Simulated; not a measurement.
**IrOF: from a guess to a relaxed structure**

The task: take a trial cell of IrOF to zero force and stress.

Computed with an electronic-structure code (DFT PBE, scalar-relativistic, plane waves, PAW, unless a step's input says otherwise).

## (1) Starting point

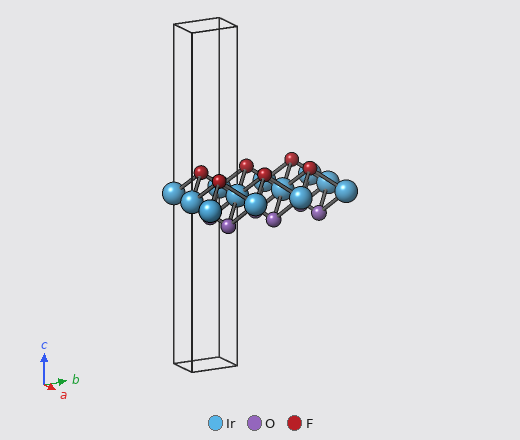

Start, viewed slightly off an axis; iridium blue, oxygen purple, fluorine red. 2×3×1 cells are drawn. Atoms on the faces are drawn again on the opposite ones.

Structure file:

```cif
data_structure
_symmetry_space_group_name_H-M 'P 1'
_symmetry_Int_Tables_number 1
_cell_length_a 3.2459
_cell_length_b 3.2459
_cell_length_c 17.0000
_cell_angle_alpha 90.000
_cell_angle_beta 90.000
_cell_angle_gamma 120.000
_cell_volume 155.11
loop_
_atom_site_label
_atom_site_type_symbol
_atom_site_fract_x
_atom_site_fract_y
_atom_site_fract_z
_atom_site_occupancy
Ir1 Ir 0.00000 0.00000 0.50128 1
O1 O 0.33333 0.66667 0.42649 1
F1 F 0.66667 0.33333 0.57351 1
```

The cell is invented: Janus sheet modelled on a layer of CoO2, with Ir on the Co sites. The dimensions are guesses.

Only a and b are periodic; c spans vacuum, so the box's volume, pressure and space group aren't properties of the sheet.

## (2) The guess as it stands, on a coarse mesh

input.yaml

```yaml
crystal:
  lattice:
    - [3.24586366, 0.0, 0.0]
    - [-1.62293238, 2.81100098, 0.0]
    - [0.0, 0.0, 17.0]
  atoms:
    - { symbol: Ir, position: [0.0, 0.0, 0.50128414], spin: 1.0 }
    - { symbol: O, position: [0.33333333, 0.66666667, 0.42648782] }
    - { symbol: F, position: [0.66666667, 0.33333333, 0.57351218] }
  periodic: [true, true, false]
basis:
  ecutwfc: 420
kpoints:
  mp_grid: { grid: [6, 6, 1] }
hamiltonian:
  xc: pbe
scf:
  occupations: { method: gaussian, width: 0.1 }
  lower_state_search: "off"
output:
  forces: true
  stress: true
  eigenvalues: true
  populations: true
magnetization:
  spin_polarized: true
```

Started as:

```console
$ dft run input.yaml --threads 1 --pin off --max-ram 2560MiB --backend cpu --events-out ev --progress --plain --runs-dir out
```

What it wrote (excerpt; [...] marks lines left out):

```text
[...]
SCF converged after 19 iterations
Magnetization: 0.0000 μB (15.0000 up, 15.0000 down)
Absolute magnetization: 0.0000 μB (∫|ρ↑−ρ↓|, with the PAW one-centre terms)
Spin contamination: 0.0000 ħ² per cell (⟨S²⟩ above its minimum at these occupations)
Per-site moments (μB) at R_I (Å): [(4.506748109956466e-7, 0.9241803451573299), (1.5874114598477506e-7, 0.9341722730676574), (1.448210673079767e-7, 0.9241803451573299)]
Free energy (F): -13306.416141 eV
[...]
E sigma→0 (E₀):  -13306.416141 eV
Fermi energy:    -6.143039 eV
[...]
--- Forces (eV/Å), atoms counted from 1 ---
  atom   1  Ir     0.00000000    -0.00000000    -4.26851788
  atom   2  O     -0.00000000     0.00000000     4.84600159
  atom   3  F     -0.00000000     0.00000000    -0.57747031
[...]
--- 2D stress c σ (N/m, compression-positive) ---
       -9.687067      -0.000000      -0.000000
       -0.000000      -9.687067       0.000000
        0.000000       0.000000       0.000000
  P = ½ c Tr σ = -9.6871 N/m
--- Band table (eV; the first three rows and the last of 14) ---
  k-point 0 ↑: bands = ["-98.4203", "-55.2665", "-55.2665", "-55.2450", "-30.8055", "-24.4488", "-13.2836", "-12.7413", "-12.7413", "-10.1289", "-9.7977", "-9.7977", "-7.8510", "-7.8510", "-7.1921", "-5.1772", "-5.1772", "-4.9343", "-1.1498", "-0.3476"]
[...]
--- Löwdin populations: 3 sites ---
  site symbol       q [e]    m [muB]
     0     Ir     15.9361    -0.0000
     1      O      6.4991     0.0000
     2      F      7.4655     0.0000
  spilling = 0.003309 (of n_electrons = 30.000000)
```

It took 18 s on 1 thread of Intel Xeon at 2.70GHz, shared host; peak memory 0.47 GiB.

By site:

```
atom  Löwdin electrons
 Ir1             15.94
  O2              6.50
  F3              7.47
```

Read-out: largest force 4.85 eV/Å, gap on this mesh 1.14 eV. A cheap, loose relaxation comes first.

[end of part 1 of 3]
